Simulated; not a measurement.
# Single-point calculation of BaN2

BaN2 (C2/c, 6 atoms in the cell), computed with DFT PBE, scalar-relativistic, plane waves, PAW; levels and slopes on a dense k mesh at the converged density, no spin polarisation.

The structure derives from an entry of the Crystallography Open Database. Figures and captions count atoms from 1; the log counts them from 0 in places.

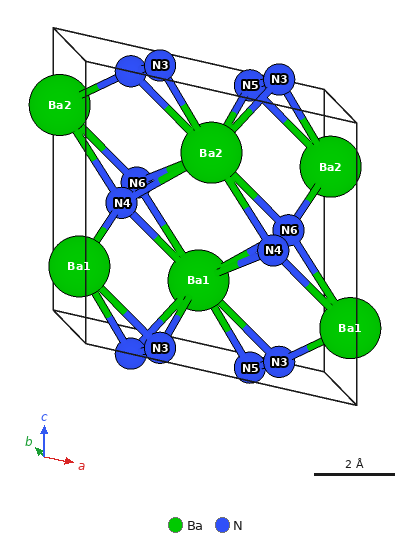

Fig. 1: The input geometry (ball-and-stick view of the cell 2 times as large as that of the calculation, set on its symmetry axes, seen slightly off an axis; atoms are numbered from 1 in the order of the input). Near neighbours in the crystal (not all of them lie inside the picture): Ba has 10 N at 2.71 to 3.08 Å; N has 5 Ba at 2.71 to 3.08 Å and 1 N at 1.14 Å.

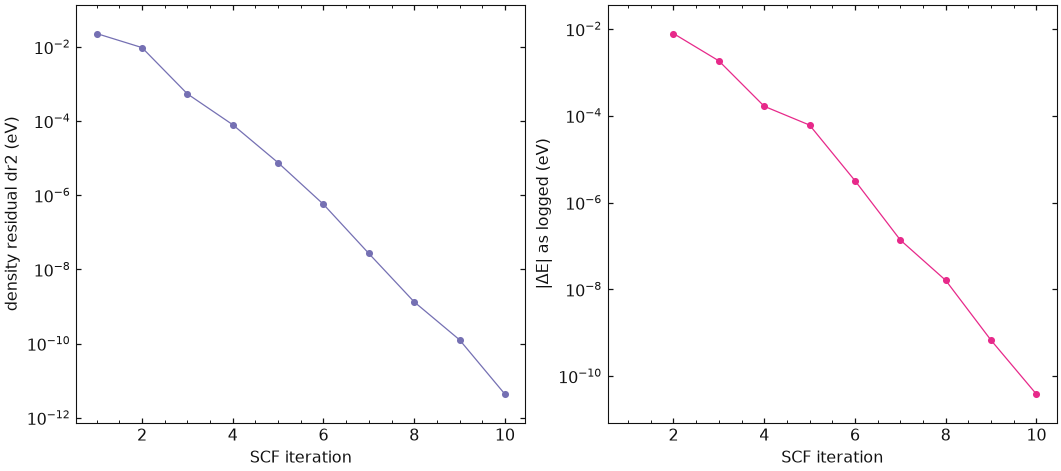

Fig. 2: Convergence of the self-consistent field: density residual dr2 and size of the energy change against the SCF iteration. The residual falls at every step.

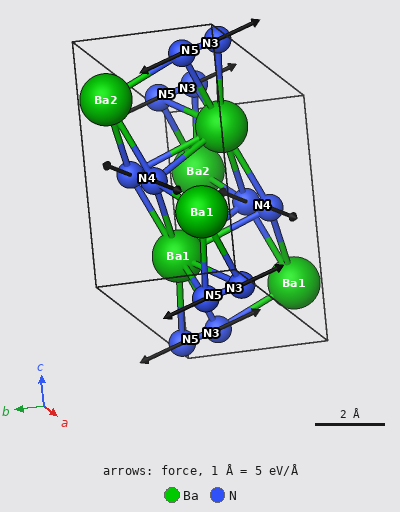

Fig. 3: Forces on the atoms as black arrows (ball-and-stick view of the cell 2 times as large as that of the calculation, set on its symmetry axes, seen at an oblique angle; atoms are numbered from 1 in the order of the input); the smallest are left out. The largest act on all 4 N atoms (7.11 eV/Å). The geometry is not a stationary point of this energy.

These pictures come from the run below.

## Input file
```yaml
crystal:
  lattice:
    - [3.5856, -2.1973, 0.0]
    - [3.5856, 2.1973, 0.0]
    - [-1.85627019, 0.0, 6.99405829]
  atoms:
    - { symbol: Ba, position: [0.8016, 0.1984, 0.25] }
    - { symbol: Ba, position: [0.1984, 0.8016, 0.75] }
    - { symbol: "N", position: [0.148, 0.434, 0.032] }
    - { symbol: "N", position: [0.566, 0.852, 0.468] }
    - { symbol: "N", position: [0.852, 0.566, 0.968] }
    - { symbol: "N", position: [0.434, 0.148, 0.532] }
basis:
  ecutwfc: 420
kpoints:
  mp_grid: { grid: [10, 10, 6] }
hamiltonian:
  xc: pbe
  pseudopotentials: { kind: paw }
scf:
  occupations: { method: gaussian, width: 0.05 }
output:
  forces: true
  eigenvalues: true
  eigenstates:
    nscf_kmesh: { grid: [18, 18, 10] }
    top_band: c6
    de_dk: true
    localisation: true
  stress: true
checkpoint:
  write: ck
  compress: false
  write_wavefunctions: false
  write_every: 100000
```

Command:
```bash
dft run input.yaml --threads 2 --pin off --max-ram 5120MiB --backend cpu --events-out ev --progress --plain --runs-dir out
```

## Log
```
Engine: dft, aarch64-unknown-linux-gnu
Pseudopotentials: kind: paw
Pseudopotential: Ba, paw, valence charge 10, recommended cutoff 420 eV (normal), Ba.paw
Pseudopotential: N, paw, valence charge 5, recommended cutoff 420 eV (normal), N.paw
Functional definition: PBE
  parameter kappa = 0.804
  parameter beta = 0.06672455060314922
  exchange = pbe_x(kappa = kappa, mu = beta*pi^2/3)
  correlation = pbe_c(beta = beta)
Crystal: 6 atoms, lattice volume = 110.207 Å³
Basis set: ecut = 420 eV, 2149 PW (Γ), exchange–correlation on 60×60×100 points (8 copies of the dense FFT grid, shifted against one another)
Bands: 26, of which v1, the nominal top of the filled ones, is band 20 counted from 1 (19 counted from 0)
Symmetry: 4 space group operations
Space group: C2/c (ITA 15), of the structure as read, at distance tolerance 4.8e-5 Å
k-points: 172 of 600
Non-local potential: Ba, projectors of the file, l = 0: 3, l = 1: 2, l = 2: 2, l = 3: 2
Non-local potential: N, projectors of the file, l = 0: 2, l = 1: 2, l = 2: 1
PAW form: soft (Blöchl's): semilocal exchange-correlation on the pseudo side does not see the compensation charge
PAW one-centre angular grid: Ba, 194 points (default); XC on 64 Gauss nodes
PAW one-centre angular grid: N, 110 points (default); XC on 64 Gauss nodes
Initial density: superposition of atomic densities (neutral atoms: chi_scale 0, normalization atom), corrected by the library's trained network
Initial wavefunctions: pseudopotential atomic-orbital guess
Functional: x = pbe(κ = 0.804, μ = 0.2195149727645171), c = pbe(β = 0.06672455060314922)
SCF iter   1: F=—  HF=-13437.645983 eV  |F-HF|=—  |Δ(HF+E_count)|=         —  Δρ=5.54e-3  dr2=2.30e-2  ethr=1.77e-3  ⟨swp⟩=8.1  Hψ=26168  notcnv=0
preconditioner: auto → Kerker (q_TF=auto, 2.304 Å⁻¹)  [metal: Δε(μ)=0.015 eV  Ē_g=11.494 eV  σ=0.050 eV  W_gap=0.17  n_scr=28 (ndim 8)  ℏωp=20.0 eV  f_vac=0.000  D(μ)=2.74/eV (n_scr^D=20)]
SCF iter   2: F=—  HF=-13437.653874 eV  |F-HF|=—  |Δ(HF+E_count)|=   7.89e-3  Δρ=3.09e-3  dr2=9.61e-3  ethr=5.75e-5  ⟨swp⟩=1.1  Hψ=5874  notcnv=0  defer=5
SCF iter   3: F=—  HF=-13437.655724 eV  |F-HF|=—  |Δ(HF+E_count)|=   1.85e-3  Δρ=6.85e-4  dr2=5.43e-4  ethr=2.40e-5  ⟨swp⟩=2.9  Hψ=7716  notcnv=0  defer=5
SCF iter   4: F=—  HF=-13437.655890 eV  |F-HF|=—  |Δ(HF+E_count)|=   1.66e-4  Δρ=2.85e-4  dr2=8.00e-5  ethr=1.36e-6  ⟨swp⟩=2.0  Hψ=5906  notcnv=0  defer=5
SCF iter   5: F=—  HF=-13437.655829 eV  |F-HF|=—  |Δ(HF+E_count)|=   6.11e-5  Δρ=7.74e-5  dr2=7.55e-6  ethr=2.00e-7  ⟨swp⟩=2.0  Hψ=5617  notcnv=0  defer=5
SCF iter   6: F=—  HF=-13437.655832 eV  |F-HF|=—  |Δ(HF+E_count)|=   3.20e-6  Δρ=2.09e-5  dr2=5.70e-7  ethr=1.89e-8  ⟨swp⟩=2.0  Hψ=6904  notcnv=0  defer=5
SCF iter   7: F=—  HF=-13437.655832 eV  |F-HF|=—  |Δ(HF+E_count)|=   1.37e-7  Δρ=4.32e-6  dr2=2.69e-8  ethr=1.43e-9  ⟨swp⟩=2.3  Hψ=7360  notcnv=0  defer=8
SCF iter   8: F=—  HF=-13437.655832 eV  |F-HF|=—  |Δ(HF+E_count)|=   1.61e-8  Δρ=9.65e-7  dr2=1.33e-9  ethr=6.73e-11  ⟨swp⟩=2.0  Hψ=7208  notcnv=0  defer=10
SCF iter   9: F=—  HF=-13437.655832 eV  |F-HF|=—  |Δ(HF+E_count)|=  6.69e-10  Δρ=2.87e-7  dr2=1.26e-10  ethr=3.32e-12  ⟨swp⟩=2.4  Hψ=7340  notcnv=0  defer=10
SCF iter  10: F=-13437.655832 eV  HF=-13437.655832 eV  |F-HF|=0.00e0  |Δ(HF+E_count)|=  3.82e-11  Δρ=5.45e-8  dr2=4.31e-12  ethr=1.00e-12  ⟨swp⟩=9.6  Hψ=27433  notcnv=0
SCF 1 converged in 10 iterations: F = -13437.655832 eV  dr2 = 4.31e-12
  greatest PAW one-centre occupation: 0.953 electrons in one spin orbital (limit 2), on the Ba atom at site 1 (counted from 0), in its partial waves of l = 0
NSCF: frozen V_eff on 866 k-points
SCF converged after 10 iterations
Free energy (F): -13437.655832 eV
Harris-Foulkes:  -13437.655832 eV  (|F-HF|=0.00e0)
Internal energy: -13437.652304 eV  (E = F + TS)
E sigma→0 (E₀):  -13437.654068 eV
Entropy (-TS):   -0.003528 eV (-0.588 meV/atom)
Fermi energy:    9.890913 eV
--- Per-component energies (eV) ---
  E_band       = -107.183453
  E_kinetic    = 864.248810
  E_local      = -1559.752379  (includes V_loc(G=0)·N_el)
  E_nonlocal   = 303.720340
  E_hartree    = 505.026119
  E_xc         = -575.827070
  E_vxc        = -575.703098  (∫ρ·V_xc dr)
  E_paw        = -10962.218870  (= ΣΔE_a)
  E_vpaw       = -149.749749  (= ΣTr[D̂ρ^β])
  E_aug_tail   = 0.000368  (compensation charges beyond the density's cutoff)
  E_ewald      = -2012.849623
  E_smearing   = -0.003528  (= −TS)
  E_closure    = -0.000000  (closes the sum)
  Σ components = -13437.655832   (vs F -13437.655832, Δ=0.00e0)
--- Forces (eV/Å), atoms counted from 1 ---
  atom   1  Ba    -0.00000000     0.24454621    -0.00000000
  atom   2  Ba     0.00000000    -0.24454621     0.00000000
  atom   3  N      2.89102694    -5.59481490     3.29001596
  atom   4  N     -2.89102694    -5.59481490    -3.29001596
  atom   5  N     -2.89102694     5.59481490    -3.29001596
  atom   6  N      2.89102694     5.59481490     3.29001596
  max |Σ_I F_I| component: 8.88e-16 eV/Å
--- Stress (GPa, compression-positive) ---
        5.331300       0.000000       2.989760
        0.000000      15.497107       0.000000
        2.989760       0.000000       4.319979
  P = ⅓ Tr σ = 8.3828 GPa (83.828 kbar)
--- Band table (eV; the first three rows and the last of 172) ---
  k-point 0: bands = ["-18.3314", "-18.1693", "-13.9510", "-13.7782", "-3.9365", "-3.4080", "-3.3714", "-3.3476", "-3.3176", "-3.2712", "-0.4825", "-0.3273", "1.6758", "1.9104", "2.1760", "2.4507", "2.5151", "3.3595", "9.0748", "9.1548", "9.7520", "10.3158", "11.5987", "12.3946", "12.6309", "13.3501"]
  k-point 1: bands = ["-18.3210", "-18.1807", "-13.9388", "-13.7893", "-3.9007", "-3.4307", "-3.3758", "-3.3587", "-3.3253", "-3.2689", "-0.4668", "-0.3314", "1.7023", "1.9065", "2.0324", "2.4137", "2.6847", "3.3524", "9.1353", "9.2040", "9.7256", "10.1664", "11.6200", "12.2229", "12.4813", "13.2107"]
  k-point 2: bands = ["-18.2923", "-18.2113", "-13.9061", "-13.8198", "-3.8010", "-3.5182", "-3.3997", "-3.3808", "-3.3058", "-3.2705", "-0.4270", "-0.3478", "1.7392", "1.8647", "1.9567", "2.2786", "2.9559", "3.3055", "9.2938", "9.3418", "9.6486", "9.8667", "11.5852", "11.7729", "12.6630", "13.0093"]
  k-point 171: bands = ["-18.1463", "-18.1463", "-13.9190", "-13.9190", "-4.0019", "-4.0019", "-3.7900", "-3.7900", "-3.6783", "-3.6783", "-0.2255", "-0.2255", "2.0381", "2.0381", "2.2623", "2.2623", "3.4199", "3.4199", "8.6236", "8.6236", "10.8068", "10.8068", "13.0922", "13.0922", "13.7191", "13.7191"]
--- Fermi surface from the table of eigenstates, both spin states counted (twice the sheets' area in a run without spin) ---
  How far the three rows differ hints at the mesh's error and does not bound it.
  reading                E - E_F (eV)   area (Å⁻²)  resistivity times mean free path along x, y, z (Ω·m²), under one mean free path over the surface
  by tetrahedra                0.0172       21.077  1.4617e-15  1.1726e-15  2.9915e-15
  by the states' slopes        0.0170       23.011  1.3065e-15  1.1490e-15  3.1272e-15
  on every second point        0.0170       18.176  1.6650e-15  1.3059e-15  3.1424e-15
```

## Key numbers

```tsv
quantity	value
outcome	converged
space group (tolerance 0.01 Å)	C2/c (15)
electrons treated	40
free energy	−13437.6558 eV
Fermi energy	9.891 eV
pressure	8.38 GPa
largest force (length of the vector)	7.105 eV/Å
hardware	2 threads of Arm Neoverse N1, 98 GiB of memory available, shared host
wall time	2.3 min (CPU time 4.6 min)
peak memory	1.3 GiB
```
